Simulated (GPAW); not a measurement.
## NaHF2 (R-3m): one start, several treatments of the self-energy

Wanted: the gap of NaHF2 (R-3m) under several approximations, with cost.

Program: GPAW 26.7.0. Level of theory: LDA and many-body steps on it, plane waves. Results are calculated unless marked as measured.

## (1) The structure

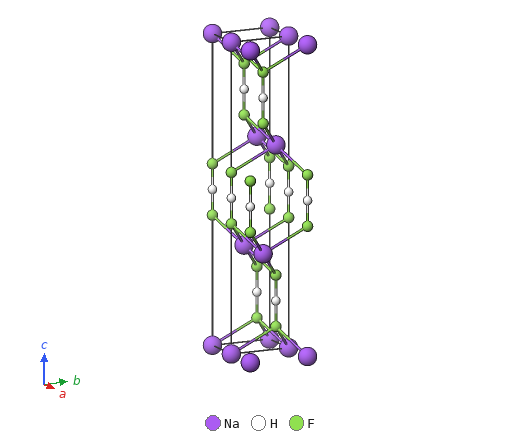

Start, viewed slightly off an axis; sodium purple, hydrogen white, fluorine green. 2×1×1 cells are drawn. This picture shows the conventional cell, with its axes. Bonds to atoms that aren't drawn are left out. Some periodic images of atoms are drawn too.

Coordinates:

```xyz
4
Lattice="1.7370 1.0029 4.5833 -1.7370 1.0029 4.5833 0.0000 -2.0057 4.5833" Properties=species:S:1:pos:R:3 pbc="T T T"
Na    0.0000    0.0000    0.0000
H     0.0000    0.0000    6.8750
F     0.0000    0.0000    5.7420
F     0.0000    0.0000    8.0080
```

The cell and positions come from the Crystallography Open Database and are kept as given unless a step says otherwise.

## (2) Empty states on the mesh, 4×4×4 mesh, 118 bands

This step: GPAW 26.7.0; DFT, LDA, plane waves, PAW.

The sums over transitions need many empty states on a uniform mesh; this step solves for them.

run.py reads:

```python
import json
import numpy as np
from gpaw.mpi import world
from gpaw import GPAW

calc = GPAW('gs.gpw').fixed_density(kpts={'size': (4, 4, 4), 'gamma': True},
    parallel={'domain': 1, 'band': 1},
    txt='nscf.txt')
calc.diagonalize_full_hamiltonian(nbands=118)
calc.write('full.gpw', mode='all')
res = {}
kpts = calc.get_ibz_k_points()
res['kpts'] = kpts
res['eigenvalues'] = [calc.get_eigenvalues(kpt=k) for k in range(len(kpts))]
res['n_electrons'] = calc.get_number_of_electrons()

if world.rank == 0:
    with open('result.json', 'w') as f:
        json.dump(res, f, default=lambda x: x.tolist())
```

Command:

```sh
$ mpirun -n 4 gpaw python run.py
```

Numbers of over 12 decimals in the logs are rounded to 6 here.

Output:

```text
Diagonalizing LCAO Hamiltonian
Converting LCAO to pw mode
convergence criteria:
- Maximum integral of absolute [eigenst]ate change: 4e-08 eV^2 / valence electron
maximum number of iterations: 100

SCF iterations
|iter     |     time |      energy | eigst |  dens |
|iter:   1|  |             | +1.35 |       |
|iter:   2|  |             | +0.24 |       |
|iter:   3|  |             | -0.98 |       |
[...]
|iter:   8|  |             | -6.18 |       |
|iter:   9|  |             | -7.06 |       |
|iter:  10|  |             | -7.90c|       |
SCF steps: 10
  __  _  _
 | _ |_)|_||  |
 |__||  | ||/\| - 26.7.0

Input parameters:
  mode=PW(ecut=600.0),
  convergence={'density': 1e-06, 'bands': -3},
  gpts=array([30, 30, 30]),
  kpts=MonkhorstPack(size=(4, 4, 4), gamma=True),
  maxiter=100,
  nbands=19,
  occupations=Occupations(name='fermi-dirac', width=0.001, fixmagmom=False),
  parallel={'domain': 1, 'band': 1},
  xc=XC(name='LDA')
Matrix size: 1611x1611
# Writing to full.gpw (mode='all')
  [... matrices ...]

timing:  # [seconds]
  Total: 17.629  # ━━━━━━━━━━━━━━━━━━━━━━━━━━━━━━━━━━━━━━━━━━━━━━━━━━━━━━━━━━
```

Elapsed: 23 s, on 4 MPI ranks of Arm Neoverse V2, shared host; peak memory 1.5 GiB.

This step gave:

```yaml
gap: 6.595 eV
k_of_the_valence_top: 0.5, 0.5, 0.5
k_of_the_conduction_bottom: 0, 0, 0
least_direct_gap: 6.763 eV
k_points_computed: 13
lowest_point_of_the_top_converged_band_above_the_valence_top: 96.4442 eV
```

On this mesh the gap is 6.595 eV.

## (3) G0W0, Godby-Needs plasmon pole

G0W0 replaces the xc potential by the self-energy, built once from these orbitals. Only a window of levels is corrected, while the sums run over the empty bands that the input names.

This step: G0W0 with a vertex from the rALDA kernel on LDA, plane waves, PAW.

run.py reads:

```python
import json
import numpy as np
from gpaw.mpi import world
from gpaw.response.g0w0 import G0W0

gw = G0W0('full.gpw',
    filename='gw',
    kpts=[0, 12],
    bands=(9, 13),
    ecut=100,
    nbands=108,
    integrate_gamma='WS',
    ppa=True,
    xc='rALDA',
    fxc_mode=None,
    fxc_modes=['GWP', 'GWS', 'GWG'],
    do_GW_too=True)
gw.calculate()
res = {mode: {k: v for k, v in r.items() if k != 'sigma_eskwn'}
       for mode, r in gw.all_results.items()}

if world.rank == 0:
    with open('result.json', 'w') as f:
        json.dump(res, f, default=lambda x: x.tolist())
```

Command:

```sh
$ mpirun -n 4 gpaw python run.py
```

Output:

```text
Using integrator: PointIntegrator
FrequencyGridDescriptor(from 0.000+0.000j to 0.000+27.211j eV, 2 points)
Nonperiodic BCs:  [False False False]
Using integrator: PointIntegrator
FrequencyGridDescriptor(from 0.000+0.000j to 0.000+27.211j eV, 2 points)
Nonperiodic BCs:  [False False False]
  ___  _ _ _
 |   || | | |
 | | || | | |
 |__ ||_____|
 |___|

BZ k-points: Symmetries present (total): 12

  [... matrices ...]
64 k-points: 4 x 4 x 4 Monkhorst-Pack grid + [1/8,1/8,1/8]
13 k-points in the irreducible part of the Brillouin zone
       k-points in crystal coordinates                weights
   0:     0.00000000    0.00000000    0.00000000          1/64
   1:     0.25000000    0.00000000   -0.25000000          6/64
   2:     0.25000000    0.00000000    0.00000000          6/64
   3:     0.25000000    0.25000000   -0.25000000          6/64
   4:     0.25000000    0.25000000    0.00000000          6/64
   5:     0.25000000    0.25000000    0.25000000          2/64
   6:     0.50000000    0.00000000    0.00000000          3/64
   7:     0.50000000    0.25000000   -0.25000000          6/64
   8:     0.50000000    0.25000000    0.00000000         12/64
   9:     0.50000000    0.25000000    0.25000000          6/64
          ...
  12:     0.50000000    0.50000000    0.50000000          1/64

Distributing spins, k-points and bands (1 x 2 x 4) over 4 processes
Number of blocks: 1

Quasi particle states:
k-points (IBZ indices): [0, 12]
Band range: (9, 13)
  [... matrices ...]
Computational parameters:
Plane wave cut-off: 100 eV
Number of bands: 108
Coulomb cutoff: None
Broadening: 0.1 eV

fxc modes: GW, GWG, GWP, GWS
Kernel: rALDA
Using Godby-Needs plasmon-pole approximation:
  Fitting energy: i*E0, E0 = 1.000 Hartree
Summing all q:

Calculating screened Coulomb potential
No Coulomb truncation
FrequencyGridDescriptor(from 0.000+0.000j to 0.000+27.211j eV, 2 points)
Removing empty qpoint cache files...

Calculating chi0 body with:
    Ground state adapter containing:
    Number of spins: 1
    Number of kpoints: 64
    Number of irreducible kpoints: 13
    Number of completely occupied states: 11
    Number of partially occupied states: 11
    Occupied states memory: 4.531860 M / cpu

    Linear response parametrization:
    q_c: [0.0, 0.0, 0.0]
    Number of frequency points: 2
    Planewave cutoff: 100.0
    Number of bands: 108
    Number of planewaves: 103
    Broadening (eta): 1e-06
    comm.size: 4
    kncomm.size: 4
    blockcomm.size: 1

    Memory estimate of potentially large arrays:
        chi0_wGG: 0.323761 M / cpu
Integrating chi0 body.

Symmetries of q_c:
    Direct symmetries (Uq -> q): 12
    Indirect symmetries (TUq -> q): 0
In total 12 allowed symmetries.

  [... matrices ...]
13 groups of equivalent kpoints. 79.6875% reduction.

Integral kind: response function
Integrating chi0 head and wings.

Symmetries of q_c:
    Direct symmetries (Uq -> q): 12
    Indirect symmetries (TUq -> q): 0
In total 12 allowed symmetries.

  [... matrices ...]
13 groups of equivalent kpoints. 79.6875% reduction.

Integral kind: response function wings
Calculating rALDA kernel at 100.0 eV cutoff
q point 0 complete
q point 1 complete
q point 2 complete
q point 3 complete
q point 4 complete
q point 5 complete
[...]
q point 10 complete
q point 11 complete
q point 12 complete

[... the further q-points ...]

Results:
f:      Occupation numbers
eps:     KS-eigenvalues [eV]
vxc:     KS vxc [eV]
exx:     Exact exchange [eV]
sigma:   Self-energies [eV]
dsigma:  Self-energy derivatives
Z:       Renormalization factors
qp:      QP-energies [eV]

k-point 0 (0): (0.000, 0.000, 0.000)                GWP
band       f     eps     vxc     exx   sigma  dsigma       Z      qp
                                                                  GWP
   9   1.000  -4.065 -23.480 -31.328   4.808  -0.225   0.816  -6.546
  10   1.000  -3.997 -24.686 -31.603   4.356  -0.213   0.824  -6.108
  11   0.000   2.766  -9.441  -4.885  -2.495  -0.102   0.907   4.636
  12   0.000   9.039  -8.665  -3.548  -2.761  -0.115   0.897  11.152
                                                                  GWS
   9   1.000  -4.065 -23.480 -31.328   4.512  -0.195   0.837  -6.856
  10   1.000  -3.997 -24.686 -31.603   4.040  -0.185   0.844  -6.424
[...]
GWG
[...]
GW
[...]
k-point 1 (12): (0.500, 0.500, 0.500)                GWP
band       f     eps     vxc     exx   sigma  dsigma       Z      qp
                                                                  GWP
[...]
GWS
[...]
GWG
[...]
GW
[...]
10   1.000  -3.829 -23.975 -31.777   4.531  -0.207   0.828  -6.538
  11   0.000   4.497  -8.816  -4.289  -2.284  -0.095   0.913   6.545
  12   0.000   5.629 -11.855  -6.715  -2.420  -0.109   0.902   8.081
```

Wall time 3.5 min (4 MPI ranks); peak memory 3.6 GiB.

Numbers from this step:

* gap with the vertex in the polarisability: 10.74 eV
* gap with the vertex in the self-energy: 11.66 eV
* gap with the vertex in both: 11.32 eV
* G0W0 gap on the points computed: 11.14 eV
* least direct G0W0 gap on the computed points: 11.14 eV
* Z at the valence top: 0.8352
* Z at the conduction bottom: 0.9134
* starting gap on the mesh: 6.595 eV
* k of the valence top: 0, 0, 0
* k of the conduction bottom: 0, 0, 0

The gap on the mesh goes from 6.60 eV to 11.14 eV, a correction of +4.54 eV.

## (4) G0W0 with rALDA vertex

run.py, as its differences from that of step 3:

```diff
@@ -9,4 +9,4 @@
     bands=(9, 13),
-    ecut=100,
-    nbands=108,
+    ecut=60,
+    nbands=50,
     integrate_gamma='WS',
@@ -14,5 +14,3 @@
     xc='rALDA',
-    fxc_mode=None,
-    fxc_modes=['GWP', 'GWS', 'GWG'],
-    do_GW_too=True)
+    fxc_mode='GWG')
 gw.calculate()
```

Command:

```sh
$ mpirun -n 4 gpaw python run.py
```

Output:

```text
Using integrator: PointIntegrator
FrequencyGridDescriptor(from 0.000+0.000j to 0.000+27.211j eV, 2 points)
Nonperiodic BCs:  [False False False]
Using integrator: PointIntegrator
FrequencyGridDescriptor(from 0.000+0.000j to 0.000+27.211j eV, 2 points)
Nonperiodic BCs:  [False False False]
  ___  _ _ _
 |   || | | |
 | | || | | |
 |__ ||_____|
 |___|

BZ k-points: Symmetries present (total): 12

  [... matrices ...]
64 k-points: 4 x 4 x 4 Monkhorst-Pack grid + [1/8,1/8,1/8]
13 k-points in the irreducible part of the Brillouin zone
       k-points in crystal coordinates                weights
   0:     0.00000000    0.00000000    0.00000000          1/64
   1:     0.25000000    0.00000000   -0.25000000          6/64
   2:     0.25000000    0.00000000    0.00000000          6/64
[...]
9:     0.50000000    0.25000000    0.25000000          6/64
          ...
  12:     0.50000000    0.50000000    0.50000000          1/64

Distributing spins, k-points and bands (1 x 2 x 4) over 4 processes
Number of blocks: 1

Quasi particle states:
k-points (IBZ indices): [0, 12]
Band range: (9, 13)
  [... matrices ...]
Computational parameters:
Plane wave cut-off: 60 eV
Number of bands: 50
Coulomb cutoff: None
Broadening: 0.1 eV

fxc modes: GWG
Kernel: rALDA
Using Godby-Needs plasmon-pole approximation:
  Fitting energy: i*E0, E0 = 1.000 Hartree
Summing all q:

Calculating screened Coulomb potential
No Coulomb truncation
FrequencyGridDescriptor(from 0.000+0.000j to 0.000+27.211j eV, 2 points)
Removing empty qpoint cache files...

Calculating chi0 body with:
    Ground state adapter containing:
    Number of spins: 1
    Number of kpoints: 64
    Number of irreducible kpoints: 13
    Number of completely occupied states: 11
    Number of partially occupied states: 11
    Occupied states memory: 4.531860 M / cpu

    Linear response parametrization:
    q_c: [0.0, 0.0, 0.0]
    Number of frequency points: 2
    Planewave cutoff: 60.0
    Number of bands: 50
    Number of planewaves: 53
    Broadening (eta): 1e-06
    comm.size: 4
    kncomm.size: 4
    blockcomm.size: 1

    Memory estimate of potentially large arrays:
        chi0_wGG: 0.085724 M / cpu
Integrating chi0 body.

Symmetries of q_c:
    Direct symmetries (Uq -> q): 12
    Indirect symmetries (TUq -> q): 0
In total 12 allowed symmetries.

  [... matrices ...]
13 groups of equivalent kpoints. 79.6875% reduction.

Integral kind: response function
Integrating chi0 head and wings.

Symmetries of q_c:
    Direct symmetries (Uq -> q): 12
    Indirect symmetries (TUq -> q): 0
In total 12 allowed symmetries.

  [... matrices ...]
13 groups of equivalent kpoints. 79.6875% reduction.

Integral kind: response function wings
Calculating rALDA kernel at 60.0 eV cutoff
q point 0 complete
q point 1 complete
q point 2 complete
[...]
q point 11 complete
q point 12 complete

Calculating chi0 body with:
[... the further q-points ...]

Results:
f:      Occupation numbers
eps:     KS-eigenvalues [eV]
vxc:     KS vxc [eV]
exx:     Exact exchange [eV]
sigma:   Self-energies [eV]
dsigma:  Self-energy derivatives
Z:       Renormalization factors
qp:      QP-energies [eV]

k-point 0 (0): (0.000, 0.000, 0.000)                GWG
band       f     eps     vxc     exx   sigma  dsigma       Z      qp
                                                                  GWG
   9   1.000  -4.065 -23.480 -31.328   4.562  -0.202   0.832  -6.797
  10   1.000  -3.997 -24.686 -31.603   4.139  -0.191   0.840  -6.331
  11   0.000   2.766  -9.441  -4.885  -1.901  -0.082   0.924   5.220
[...]
k-point 1 (12): (0.500, 0.500, 0.500)                GWG
band       f     eps     vxc     exx   sigma  dsigma       Z      qp
                                                                  GWG
[...]
11   0.000   4.497  -8.816  -4.289  -1.818  -0.082   0.924   7.000
  12   0.000   5.629 -11.855  -6.715  -1.975  -0.093   0.915   8.524
```

It took 62 s on 4 MPI ranks; peak memory 2.2 GiB; 4.1 min of CPU time.

Numbers from this step:

| Property | Result |
| --- | --- |
| quasiparticle gap on the points computed | 11.55 eV |
| least direct quasiparticle gap on the computed points | 11.55 eV |
| Z at the valence top | 0.8399 |
| Z at the conduction bottom | 0.9242 |
| starting gap on the mesh | 6.595 eV |
| k of the valence top | 0, 0, 0 |
| k of the conduction bottom | 0, 0, 0 |

Against G0W0 in GPAW (4×4×4 mesh, 108 bands, screening to 100 eV, Godby-Needs plasmon pole), the gap moves by +0.414 eV.

## (5) The runs together

Times are wall times on 4 MPI ranks of Arm Neoverse V2, shared host, good to a factor of about two.

```csv
run,mesh,bands,screening cutoff (eV),DFT gap (eV),gap on the mesh (eV),direct (eV),time
"G0W0, Godby-Needs plasmon pole",4×4×4,108,100,6.595,11.136,11.136,3.5 min
G0W0 with rALDA vertex,4×4×4,50,60,6.595,11.550,11.550,62 s
```

## (6) Summary of results

```yaml
g0w0_godby_needs_plasmon_pole: 11.136 eV
g0w0_with_ralda_vertex: 11.550 eV
known_limits: not at the basis limit
```

In words: G0W0 with rALDA vertex: +0.414 eV against G0W0, Godby-Needs plasmon pole, at other bands or cutoff, so not like for like. With the rALDA kernel as a vertex the gap is 10.74 eV (in the polarisability), 11.66 eV (in the self-energy) and 11.32 eV (in both), against 11.14 eV without. Bands and cutoff are finite, so the gap is not at the basis limit. The miss can reach some tenths of an eV and take either sign; the mesh is an error of its own. These stock PAW sets were not made for GW. In the G0W0 runs levels were corrected at 2 k points alone, so a gap called «on the mesh» is the least over those, and an edge elsewhere would be missed.

[Paths, hosts, dates, memory and timing lines, banners, echoed tables and standing remarks are left out of the program output.]

[Logs are printed without paths, hosts, clocks, repeated set-up lines and the standing remarks that a program may print on its own settings, such as how far it seeks lower states.]

[Runs of the session that timed out or met a known fault of the program may be left out.]

[Hosts, paths, dates, database ids (printed as entryN), source tags and the programs' standing remarks are cut or masked in the printed files.]
